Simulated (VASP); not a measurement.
Run report: GaSb, single-point calculation

System: GaSb (Immm, 8 atoms in the cell).
Method: Kohn-Sham DFT of a periodic cell, PBEsol, VASP PAW PBE potentials, recommended, no spin polarisation (VASP 6.6.1).

The structure derives from a Materials Project entry. It belongs to a series of runs on one base structure; here: grid = ENCUT=650 dk=0.45 cell=2x2x1 ISMEAR=0 SIGMA=0.05 LREAL=Auto EDIFF=1e-06.

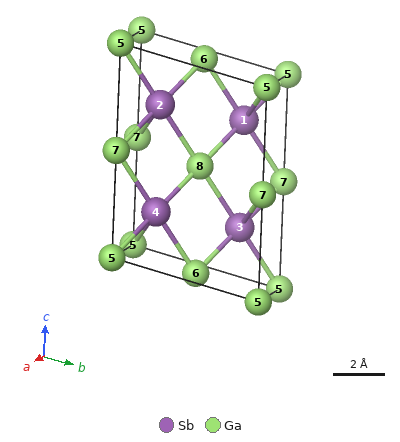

*The structure as given in the input (ball-and-stick view of the reduced cell, seen slightly off an axis; atoms are numbered from 1 in the order of the input).*

## INCAR
```
SYSTEM = GaSb
PREC     = Accurate       ! precision mode
ENCUT    = 650            ! plane-wave cutoff, eV
EDIFF    = 1E-6           ! SCF threshold, eV
ISMEAR   = 0              ! smearing method
SIGMA    = 0.05           ! smearing width, eV
LREAL    = Auto         
LASPH    = .TRUE.         ! aspherical terms in the spheres
NELM     = 120            ! most SCF steps
ALGO     = Fast           ! electronic algorithm
ISIF     = 2              ! what is computed and relaxed
LWAVE    = .FALSE.        ! write WAVECAR
LCHARG   = .FALSE.        ! write CHGCAR
GGA      = PS             ! functional
NBANDS   = 44             ! bands
```

## KPOINTS
```
Automatic mesh
0
G
  2 3 6
  0 0 0
```

## POSCAR
```
GaSb
1.0
   -3.1118020000      5.3500060000      5.7866260000
    3.1118020000     -5.3500060000      5.7866260000
    1.5559010000      2.6750030000     -2.8933130000
Sb Ga
4 4
Direct
    0.2500000000      0.2500000000      0.0000000000
    0.2500000000      0.7500000000      0.0000000000
    0.7500000000      0.2500000000      0.0000000000
    0.7500000000      0.7500000000      0.0000000000
    0.0000000000      0.0000000000      0.0000000000
    0.0000000000      0.5000000000      0.0000000000
    0.5000000000      0.0000000000      0.0000000000
    0.5000000000      0.5000000000      0.0000000000
```

Run on 1 thread of Intel Xeon (Granite Rapids), 64 GiB of memory available, shared host.

Command:
```bash
cat potpaw_PBE.64/Sb/POTCAR potpaw_PBE.64/Ga_d/POTCAR > POTCAR
mpirun -np 1 vasp_std > vasp.out
```

## OSZICAR
```
N       E                     dE             d eps       ncg     rms          rms(c)
DAV:   1     0.620531538513E+03    0.62053E+03   -0.35861E+04  1860   0.249E+03
DAV:   2     0.648925845193E+02   -0.55564E+03   -0.54316E+03  1880   0.620E+02
DAV:   3    -0.255869864567E+02   -0.90480E+02   -0.87601E+02  2044   0.176E+02
DAV:   4    -0.313642757302E+02   -0.57773E+01   -0.56459E+01  2084   0.414E+01
DAV:   5    -0.315502424499E+02   -0.18597E+00   -0.18450E+00  2420   0.762E+00    0.471E+00
RMM:   6    -0.314393834240E+02    0.11086E+00   -0.28190E-01  2344   0.422E+00    0.265E+00
RMM:   7    -0.314137641323E+02    0.25619E-01   -0.12059E-01  2309   0.210E+00    0.291E-01
RMM:   8    -0.314124293937E+02    0.13347E-02   -0.16898E-02  2573   0.991E-01    0.117E-01
RMM:   9    -0.314126338735E+02   -0.20448E-03   -0.30120E-03  2733   0.356E-01    0.528E-02
RMM:  10    -0.314126728239E+02   -0.38950E-04   -0.53582E-04  2684   0.159E-01    0.138E-02
RMM:  11    -0.314126836279E+02   -0.10804E-04   -0.17893E-04  2711   0.864E-02    0.136E-02
RMM:  12    -0.314126853668E+02   -0.17389E-05   -0.41565E-05  2774   0.434E-02    0.631E-03
RMM:  13    -0.314126851471E+02    0.21964E-06   -0.14401E-05  2280   0.226E-02    0.315E-03
RMM:  14    -0.314126857465E+02   -0.59942E-06   -0.22535E-06  1408   0.935E-03
   1 F= -.31412686E+02 E0= -.31408601E+02  d E =-.817030E-02
```

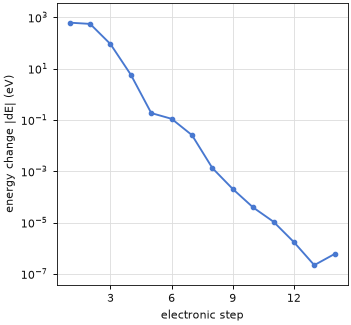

*Convergence of the self-consistent field: energy change |dE| against the electronic step.*

It takes 14 electronic steps.

## Parts of OUTCAR
```
SYSTEM = GaSb
   PREC = Accurate
   ENCUT = 650
   EDIFF = 1E-6
   ISMEAR = 0
   LREAL = Auto
   LASPH = .TRUE.
   NELM = 120
   ISIF = 2
   GGA = PS

 Found     20 irreducible k-points:

 Following reciprocal coordinates:
            Coordinates               Weight
  0.000000  0.000000  0.000000      1.000000
  0.500000  0.000000 -0.000000      1.000000
  0.000000  0.333333  0.000000      2.000000
  0.500000  0.333333 -0.000000      2.000000
 -0.000000 -0.000000  0.166667      2.000000
  0.500000  0.000000  0.166667      2.000000
   k-points           NKPTS =     20   k-points in BZ     NKDIM =     20   number of bands    NBANDS=     44
   number of dos      NEDOS =    301   number of ions     NIONS =      8
   total plane-waves  NPLWV = 176400
   dimension x,y,z NGX =    70 NGY =   70 NGZ =   36
   dimension x,y,z NGXF=   140 NGYF=  140 NGZF=   72
   ions per type =               4   4
   NGX,Y,Z   is equivalent  to a cutoff of  13.73, 13.73, 14.13 a.u.
   NGXF,Y,Z  is equivalent  to a cutoff of  27.47, 27.47, 28.25 a.u.
 SYSTEM =  GaSb
   PREC   = accura    normal or accurate (medium, high low for compatibility)
   ISTART =      0    job   : 0-new  1-cont  2-samecut
   ICHARG =      2    charge: 1-file 2-atom 10-const
   ISPIN  =      1    spin polarized calculation?
   LNONCOLLINEAR =      F non collinear calculations
   LSORBIT =      F    spin-orbit coupling
   LASPH  =      T    aspherical Exc in radial PAW
   ENCUT  =  650.0 eV  47.77 Ry    6.91 a.u.  17.61 17.61  8.81*2*pi/ulx,y,z
   NELM   =    120;   NELMIN=  2; NELMDL= -5     # of ELM steps
   EDIFF  = 0.1E-05   stopping-criterion for ELM
   LREAL  =      T    real-space projection
   EDIFFG = 0.1E-04   stopping-criterion for IOM
   NSW    =      0    number of steps for IOM
   IBRION =     -1    ionic relax: 0-MD 1-quasi-New 2-CG
   NFREE  =      0    steps in history (QN), initial steepest desc. (CG)
   ISIF   =      2    stress and relaxation
   ISYM   =      2    0-nonsym 1-usesym 2-fastsym
   POTIM  = 0.5000    time-step for ionic-motion
   TEBEG  =    0.0;   TEEND  =   0.0 temperature during run
   PSTRESS=    0.0 pullay stress
   NELECT =      72.0000    total number of electrons
   NUPDOWN=      -1.0000    fix difference up-down
   EMIN   =  10.00;   EMAX   =-10.00  energy-range for DOS
   EFERMI =   0.00;   METHOD = LEGACY
   ISMEAR =     0;   SIGMA  =   0.05  broadening in eV -4-tet -1-fermi 0-gaus
   EFERMI_NEDOS =   21; number of points for ismear=-14 and -15
   IALGO  =     68    algorithm
   IMIX   =      4    mixing-type and parameters
     AMIX     =   0.40;   BMIX     =  1.00
     AMIX_MAG =   1.60;   BMIX_MAG =  1.00
  volume/ion in A,a.u.               =      24.08       162.53
  Fermi-wavevector in a.u.,A,eV,Ry     =   1.179176  2.228319 18.918287  1.390455
  Thomas-Fermi vector in A             =   2.315491
   LORBIT       =      0    0 simple, 1 ext, 2 COOP (PROOUT), +10 PAW based schemes
   GGA     = PS    functional components
   LHFCALC =     F    Hartree Fock is set to
   AEXX    =    0.0000 exact exchange contribution
   IVDW    =     0    specifies the selected vdW correction
   LEPSILON=     F    determine dielectric tensor
   LRPA    =     F    only Hartree local field effects (RPA)
 non-spin polarized calculation
 RMM-DIIS sequential band-by-band and
 Gauss-broadening in eV      SIGMA  =   0.05
  energy-cutoff  :      650.00
  volume of cell :      192.67
 maximum number of plane-waves:      7269
   NGX = 35   NGY = 35   NGZ = 17

 number of electron      71.9999997 magnetization

 Free energy of the ion-electron system (eV)
  ---------------------------------------------------
  ext. energy  EPLUGINS =         0.00000000
  ---------------------------------------------------
  free energy    TOTEN  =       -31.41268575 eV

  energy without entropy =      -31.40451545  energy(sigma->0) =      -31.40860060

 E-fermi :   6.6138     XC(G=0): -10.3735     alpha+bet :-11.9854

 val. band max:        6.6013838266   @ k =  -0.0000   0.3333   0.5000
 cond. band min:       6.6237138091   @ k =   0.5000   0.0000   0.1667
 fundamental gap:      0.0223299825
 Fermi energy:         6.6138351539

 k-point     1 :       0.0000    0.0000    0.0000
  band No.  band energies     occupation
      1      -8.4046      2.00000
      2      -8.3999      2.00000
      3      -8.3798      2.00000
      4      -8.3682      2.00000
      5      -8.3287      2.00000
      6      -8.3262      2.00000
      7      -8.3237      2.00000
      8      -8.3179      2.00000
      9      -8.3134      2.00000
     10      -8.3092      2.00000
     11      -8.3065      2.00000
     12      -8.2945      2.00000
     13      -8.2902      2.00000
     14      -8.2902      2.00000
     15      -8.2819      2.00000
     16      -8.2803      2.00000
     17      -8.2583      2.00000
     18      -8.2558      2.00000
     19      -8.2444      2.00000
     20      -8.2440      2.00000
     21      -5.5574      2.00000
     22      -4.1702      2.00000
     23      -1.6477      2.00000
     24      -1.6152      2.00000
     25      -1.6119      2.00000
     26       0.3886      2.00000
     27       1.3478      2.00000
     28       3.1930      2.00000
     29       3.4203      2.00000
     30       4.2702      2.00000
     31       4.3471      2.00000
     32       4.3707      2.00000
     33       4.6947      2.00000
     34       4.7014      2.00000
     35       5.9454      2.00000
     36       6.1486      2.00000
     37       6.1954      2.00000
     38       7.5000      0.00000
     39       7.8797      0.00000
     40       8.4507      0.00000
     41       8.9708      0.00000
     42       9.2705      0.00000
     43       9.6779      0.00000
     44       9.7999      0.00000

 k-point     2 :       0.5000    0.0000   -0.0000
  band No.  band energies     occupation
      1      -8.4020      2.00000
      2      -8.4020      2.00000
      3      -8.3723      2.00000
      4      -8.3723      2.00000
      5      -8.3236      2.00000
      6      -8.3236      2.00000
      7      -8.3190      2.00000
      8      -8.3190      2.00000
      9      -8.3168      2.00000
     10      -8.3168      2.00000
     11      -8.3004      2.00000
     12      -8.3004      2.00000
     13      -8.2901      2.00000
     14      -8.2901      2.00000
     15      -8.2822      2.00000
     16      -8.2822      2.00000
     17      -8.2572      2.00000
     18      -8.2572      2.00000
     19      -8.2451      2.00000
     20      -8.2451      2.00000
     21      -5.0475      2.00000
     22      -5.0475      2.00000
     23      -1.6890      2.00000
     24      -1.6890      2.00000
     25       0.3499      2.00000
     26       0.3499      2.00000
     27       1.2027      2.00000
     28       1.2027      2.00000
     29       2.9859      2.00000
     30       2.9859      2.00000
     31       4.6593      2.00000
     32       4.6593      2.00000
     33       5.1019      2.00000
     34       5.1019      2.00000
     35       6.4418      2.00000
     36       6.4418      2.00000
     37       6.6421      0.42342
     38       6.6421      0.42342
     39       8.3188      0.00000
     40       8.3188      0.00000
     41      10.0077      0.00000
     42      10.0083      0.00000
     43      10.2025      0.00000
     44      10.2041      0.00000

 k-point     3 :       0.0000    0.3333    0.0000
  band No.  band energies     occupation
      1      -8.3659      2.00000
      2      -8.3613      2.00000
      3      -8.3601      2.00000
      4      -8.3490      2.00000
      5      -8.3287      2.00000
      6      -8.3190      2.00000
      7      -8.3172      2.00000
      8      -8.3113      2.00000
      9      -8.3102      2.00000
     10      -8.3098      2.00000
     11      -8.3082      2.00000
     12      -8.3081      2.00000
     13      -8.2996      2.00000
     14      -8.2917      2.00000
     15      -8.2880      2.00000
     16      -8.2845      2.00000
     17      -8.2823      2.00000
     18      -8.2801      2.00000
     19      -8.2743      2.00000
     20      -8.2727      2.00000
     21      -5.0180      2.00000
     22      -3.8293      2.00000
     23      -3.4427      2.00000
     24      -2.7552      2.00000
     25      -0.8843      2.00000
     26       1.0885      2.00000
     27       2.1618      2.00000
     28       2.7015      2.00000
     29       3.5401      2.00000
     30       4.4455      2.00000
     31       4.6994      2.00000
     32       4.7841      2.00000
     33       5.1475      2.00000
     34       5.3015      2.00000
     35       6.0770      2.00000
     36       6.6379      0.49619
     37       7.2115      0.00000
     38       7.5940      0.00000
     39       8.3528      0.00000
     40       8.5293      0.00000
     41       8.6276      0.00000
     42       9.3536      0.00000
     43       9.5238      0.00000
     44       9.7127      0.00000

 k-point     4 :       0.5000    0.3333   -0.0000
  band No.  band energies     occupation
      1      -8.3651      2.00000
      2      -8.3622      2.00000
      3      -8.3544      2.00000
      4      -8.3521      2.00000
      5      -8.3244      2.00000
      6      -8.3238      2.00000
      7      -8.3184      2.00000
      8      -8.3125      2.00000
      9      -8.3114      2.00000
     10      -8.3077      2.00000
     11      -8.3075      2.00000
     12      -8.3063      2.00000
     13      -8.2991      2.00000
     14      -8.2923      2.00000
     15      -8.2884      2.00000
     16      -8.2850      2.00000
     17      -8.2841      2.00000
     18      -8.2803      2.00000
     19      -8.2734      2.00000
     20      -8.2733      2.00000
     21      -4.8131      2.00000
     22      -4.2381      2.00000
     23      -3.5458      2.00000
     24      -2.5473      2.00000
     25      -0.0507      2.00000
     26       0.5543      2.00000
     27       1.6173      2.00000
     28       2.7352      2.00000
     29       3.3810      2.00000
     30       4.4172      2.00000
     31       4.5694      2.00000
     32       5.1170      2.00000
     33       5.2291      2.00000
     34       5.7412      2.00000
     35       6.3733      2.00000
     36       7.0041      0.00000
     37       7.1644      0.00000
     38       7.5605      0.00000
     39       7.6565      0.00000
     40       7.9120      0.00000
     41       8.3534      0.00000
     42       8.6938      0.00000
     43       8.8946      0.00000
     44      10.5557      0.00000

 k-point     5 :      -0.0000   -0.0000    0.1667
  band No.  band energies     occupation
      1      -8.3659      2.00000
      2      -8.3612      2.00000
      3      -8.3608      2.00000
      4      -8.3503      2.00000
      5      -8.3272      2.00000
      6      -8.3252      2.00000
      7      -8.3239      2.00000
      8      -8.3137      2.00000
      9      -8.3114      2.00000
     10      -8.3082      2.00000
     11      -8.3072      2.00000
     12      -8.3072      2.00000
     13      -8.3012      2.00000
     14      -8.2909      2.00000
     15      -8.2849      2.00000
     16      -8.2820      2.00000
     17      -8.2809      2.00000
     18      -8.2789      2.00000
     19      -8.2736      2.00000
     20      -8.2732      2.00000
     21      -4.9965      2.00000
     22      -3.8824      2.00000
     23      -2.8742      2.00000
     24      -2.2354      2.00000
     25      -0.7819      2.00000
     26       1.0754      2.00000
     27       1.2266      2.00000
     28       2.4452      2.00000
     29       2.8749      2.00000
     30       3.3975      2.00000
     31       3.6751      2.00000
     32       4.5812      2.00000
     33       5.5877      2.00000
     34       5.6800      2.00000
     35       6.1144      2.00000
     36       6.7610      0.00003
     37       7.0344      0.00000
     38       7.2885      0.00000
     39       8.0228      0.00000
     40       8.1816      0.00000
     41       8.3217      0.00000
     42       8.6009      0.00000
     43       8.9108      0.00000
     44      10.1244      0.00000

 k-point     6 :       0.5000    0.0000    0.1667
  band No.  band energies     occupation
      1      -8.3650      2.00000
      2      -8.3623      2.00000
      3      -8.3571      2.00000
      4      -8.3495      2.00000
      5      -8.3365      2.00000
      6      -8.3255      2.00000
      7      -8.3156      2.00000
      8      -8.3149      2.00000
      9      -8.3103      2.00000
     10      -8.3096      2.00000
     11      -8.3078      2.00000
     12      -8.3066      2.00000
     13      -8.2973      2.00000
     14      -8.2941      2.00000
     15      -8.2867      2.00000
     16      -8.2824      2.00000
     17      -8.2809      2.00000
     18      -8.2793      2.00000
     19      -8.2741      2.00000
     20      -8.2722      2.00000
     21      -4.8547      2.00000
     22      -4.1715      2.00000
     23      -2.9321      2.00000
     24      -2.1271      2.00000
     25      -0.2185      2.00000
     26       0.9672      2.00000
     27       1.0007      2.00000
     28       1.8855      2.00000
     29       3.1980      2.00000
     30       3.9548      2.00000
     31       4.1714      2.00000
     32       4.4524      2.00000
     33       4.8614      2.00000
     34       4.8758      2.00000
     35       5.3247      2.00000
     36       6.6237      0.77993
     37       6.8241      0.00000
     38       7.6121      0.00000
     39       8.2307      0.00000
     40       8.3114      0.00000
     41       9.1641      0.00000
     42       9.9968      0.00000
     43      10.2047      0.00000
     44      10.2510      0.00000

 [... further k-points ...]

------------------------ aborting loop because EDIFF is reached ----------------------------------------

  FORCE on cell =-STRESS in cart. coord.  units (eV):
  Direction    XX          YY          ZZ          XY          YZ          ZX
  --------------------------------------------------------------------------------------
  -------------------------------------------------------------------------------------
  Total       -5.9440892     -0.3262515     -3.6823939     -0.2654327      0.1293710      0.3570978
  in kB      -49.4281397     -2.7129484    -30.6209874     -2.2072087      1.0757856      2.9694503
  external PRESSURE =     -27.5873585 kB  Pullay stress =       0.0000000 kB

 VOLUME and BASIS-vectors are now :
 -----------------------------------------------------------------------------
  energy-cutoff  :      650.00
  volume of cell :      192.67
      direct lattice vectors                 reciprocal lattice vectors
    -3.111802000  5.350006000  5.786626000     0.000000000  0.093457839  0.086406137
     3.111802000 -5.350006000  5.786626000     0.160678604  0.000000000  0.086406137
     1.555901000  2.675003000 -2.893313000     0.321357207  0.186915678  0.000000000

 POSITION                                       TOTAL-FORCE (eV/Angst)
 -----------------------------------------------------------------------------------
      0.00000      0.00000      2.89331        -0.000000     -0.000000      0.000000
      1.55590     -2.67500      5.78663        -0.000000      0.000000      0.000000
     -1.55590      2.67500      5.78663        -0.000000     -0.000000      0.000000
      0.00000      0.00000      8.67994        -0.000000      0.000000      0.000000
      0.00000      0.00000      0.00000         0.000000      0.000000     -0.000000
      1.55590     -2.67500      2.89331         0.000000      0.000000     -0.000000
     -1.55590      2.67500      2.89331         0.000000      0.000000      0.000000
      0.00000      0.00000      5.78663        -0.000000     -0.000000      0.000000
 -----------------------------------------------------------------------------------
    total drift:                                0.000000      0.000000     -0.000000

  FREE ENERGIE OF THE ION-ELECTRON SYSTEM (eV)
  ---------------------------------------------------
  free  energy   TOTEN  =       -31.4126857465 eV

  energy  without entropy=      -31.4045154509  energy(sigma->0) =      -31.40860060
```

## CONTCAR
```
GaSb
   1.00000000000000
    -3.1118020000000000    5.3500059999999996    5.7866260000000000
     3.1118020000000000   -5.3500059999999996    5.7866260000000000
     1.5559010000000000    2.6750029999999998   -2.8933130000000000
  Sb              Ga
     4     4
Direct
     0.2500000000000000    0.2500000000000000    0.0000000000000000
     0.2500000000000000    0.7500000000000000    0.0000000000000000
     0.7500000000000000    0.2500000000000000    0.0000000000000000
     0.7500000000000000    0.7500000000000000    0.0000000000000000
     0.0000000000000000    0.0000000000000000    0.0000000000000000
     0.0000000000000000    0.5000000000000000    0.0000000000000000
     0.5000000000000000    0.0000000000000000    0.0000000000000000
     0.5000000000000000    0.5000000000000000    0.0000000000000000

  0.00000000E+00  0.00000000E+00  0.00000000E+00
  0.00000000E+00  0.00000000E+00  0.00000000E+00
  0.00000000E+00  0.00000000E+00  0.00000000E+00
  0.00000000E+00  0.00000000E+00  0.00000000E+00
  0.00000000E+00  0.00000000E+00  0.00000000E+00
  0.00000000E+00  0.00000000E+00  0.00000000E+00
  0.00000000E+00  0.00000000E+00  0.00000000E+00
  0.00000000E+00  0.00000000E+00  0.00000000E+00
```

## Key numbers

| quantity | value |
| --- | --- |
| outcome | converged |
| space group (tolerance 0.01 Å) | Immm (71) |
| electrons treated | 72 |
| free energy | −31.4127 eV |
| Fermi energy | 6.614 eV |
| gap on the k-point mesh | none (metallic) |
| pressure | −2.76 GPa |
| largest force (length of the vector) | under 0.001 eV/Å |
| wall time | 3.7 min |
| peak memory | 0.48 GiB |

Settings chosen away from the usual ones: grid = ENCUT=650 dk=0.45 cell=2x2x1 ISMEAR=0 SIGMA=0.05 LREAL=Auto EDIFF=1e-06. The settings depart from the standard set-up of this series, which can bear on the numbers.
